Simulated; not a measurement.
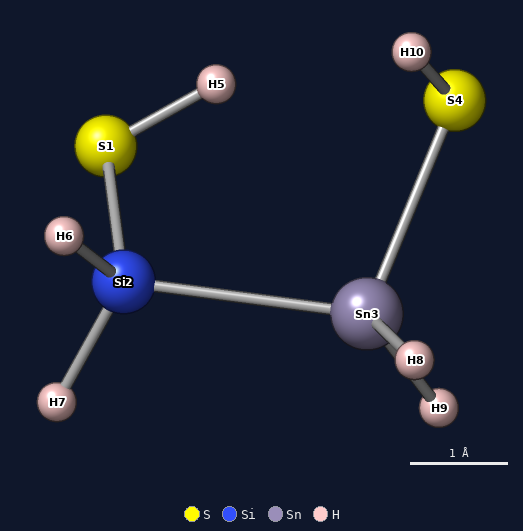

*The input geometry (ball-and-stick view, seen at a tilt; atoms are numbered from 1 in the order of the input). Sticks mark near contacts.*

Bond lengths as drawn: H–S 1.34 to 1.35 Å, H–Si 1.48 to 1.49 Å, H–Sn 1.70 to 1.71 Å, Si–Sn 2.57 Å, S–Si 2.13 Å and S–Sn 2.43 Å.

Single-point calculation of SnSiH₆S₂

- system: SnSiH₆S₂, SMILES S[SiH2][SnH2][SH]
- method: RKS B2PLYP/def2-mTZVPP

The geometry comes from this level: PBE0-D4/def2-TZVP. Figures and captions count atoms from 1; the log counts them from 0 in places.

What the program printed
```
Functional definition: B2PLYP
  name "B2PLYP"
  cite "Grimme, J. Chem. Phys. 124, 034108 (2006) doi:10.1063/1.2148954"
  cite "Becke, Phys. Rev. A 38, 3098 (1988) doi:10.1103/PhysRevA.38.3098"
  cite "Lee, Yang & Parr, Phys. Rev. B 37, 785 (1988) doi:10.1103/PhysRevB.37.785"
  parameter a = 0.53
  parameter c = 0.27
  exchange = (1 - a)*b88_x + a*exact_x
  correlation = (1 - c)*lyp_c + c*(mp2_os + mp2_ss)
1453 factors; integrals over basis functions are off by at most 9.2e-4 eV
mean field evaluation 1: about -35455.0581 eV, gradient 1.7e1 eV
mean field evaluation 2: about -35455.0590 eV, gradient 1.7e1 eV
mean field evaluation 4: about -35455.9818 eV, gradient 1.5e0 eV
mean field evaluation 8: about -35455.9918 eV, gradient 2.4e-2 eV
mean field evaluation 16: about -35455.9918 eV, gradient 8.5e-6 eV
mean field -35455.99183216 eV, -1302.9836668976 hartree, gradient 8.5e-6 eV, S^2 0.000000; 0 other end points of the search recorded, 0 dependent functions left out
19 core orbitals not correlated: weight in the atoms' cores, before any rotation towards them, 1.000 or more for the frozen orbitals, at most 0.000 for the correlated occupied ones
reference -35455.99204949 eV, -1302.9836748840 hartree; 18, 18 occupied and 110, 110 virtual orbitals, 1453 factors
second order -18.91288923 eV of doubles, -0.00000000 eV of singles
the calculation of the forces begins
Total energy: -35461.09852958 eV, -1303.1713345661 hartree
Atom 0 at    -2.184782     1.150383     0.422681 Å, force    -0.291790     0.003750    -0.105743 eV/Å
Atom 1 at    -0.131411     1.151705     1.001397 Å, force     0.399701     0.243471     0.271418 eV/Å
Atom 2 at     0.838362    -1.056927     0.124428 Å, force     0.230048    -0.107576     0.254423 eV/Å
Atom 3 at    -0.327798    -1.374288    -1.979958 Å, force    -0.123653    -0.068713    -0.280251 eV/Å
Atom 4 at    -1.946796     0.440376    -0.703310 Å, force    -0.078411     0.025692     0.003646 eV/Å
Atom 5 at     0.632714     2.292774     0.427325 Å, force    -0.106264    -0.129130     0.085129 eV/Å
Atom 6 at    -0.080634     1.255118     2.481917 Å, force    -0.007702     0.004846    -0.178579 eV/Å
Atom 7 at     2.515713    -1.070566    -0.199744 Å, force    -0.037938    -0.008211     0.020551 eV/Å
Atom 8 at     0.399658    -2.425236     1.040244 Å, force     0.021928     0.029330    -0.017308 eV/Å
Atom 9 at     0.368075    -0.414442    -2.612082 Å, force    -0.005920     0.006541    -0.053286 eV/Å
Dipole moment:     0.403189     0.091731     0.139573 e Å
```

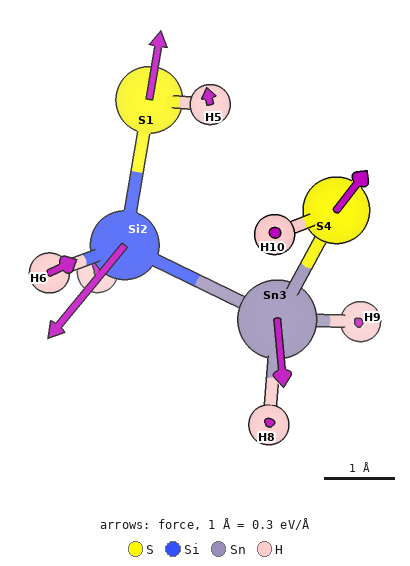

*Forces on the atoms as pink arrows (ball-and-stick view, seen at a tilt; atoms are numbered from 1 in the order of the input).*

The largest act on Si2 (0.54 eV/Å); Sn3 (0.36 eV/Å); S1, S4 (0.31 eV/Å); H6 (0.19 eV/Å), among others. The geometry is not a stationary point of this energy.

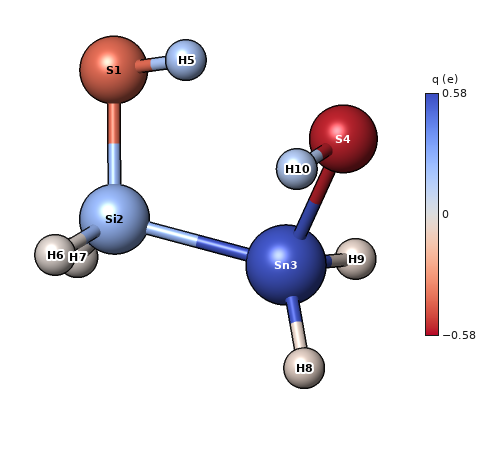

*Mulliken charges, as the colour of each atom (ball-and-stick view, seen at a tilt; atoms are numbered from 1 in the order of the input; Mulliken charges depend strongly on the basis).*

By element: S −0.55 to −0.40, Si +0.24, Sn +0.55 and H −0.06 to +0.18 e.

This output came from the following input.

The input
```yaml
crystal:
  periodic: [false, false, false]
  atoms:
    - {symbol: S, position_ang: [-2.184782, 1.150383, 0.422681]}
    - {symbol: Si, position_ang: [-0.131411, 1.151705, 1.001397]}
    - {symbol: Sn, position_ang: [0.838362, -1.056927, 0.124428]}
    - {symbol: S, position_ang: [-0.327798, -1.374288, -1.979958]}
    - {symbol: H, position_ang: [-1.946796, 0.440376, -0.703310]}
    - {symbol: H, position_ang: [0.632714, 2.292774, 0.427325]}
    - {symbol: H, position_ang: [-0.080634, 1.255118, 2.481917]}
    - {symbol: H, position_ang: [2.515713, -1.070566, -0.199744]}
    - {symbol: H, position_ang: [0.399658, -2.425236, 1.040244]}
    - {symbol: H, position_ang: [0.368075, -0.414442, -2.612082]}
basis:
  gaussian: {orbitals: def2-mTZVPP, final_grid: {core_spheres: 8, valence_spheres: 7, degree: 23}, nuclear_model: gaussian}
hamiltonian: {xc: {name: B2PLYP}}
scf: {lower_state_search: light}
output: {forces: true}
```

Command:
```bash
dft run in.yaml --threads 4 --pin off --events-out ev --progress --plain --max-ram 10444MiB
```

Key numbers

```json
{"quantity": "outcome", "value": "converged"}
{"quantity": "total energy", "value": "−35461.0985 eV"}
{"quantity": "mean-field energy", "value": "−35455.9920 eV"}
{"quantity": "SCF solution under orbital rotations", "value": "stable"}
{"quantity": "largest force (length of the vector)", "value": "0.541 eV/Å"}
{"quantity": "dipole moment", "value": "2.10 D"}
{"quantity": "hardware", "value": "4 threads of AMD EPYC, 15 GiB of memory available, shared host"}
{"quantity": "wall time", "value": "1.9 s (CPU time 6.9 s)"}
{"quantity": "peak memory", "value": "0.56 GiB"}
```
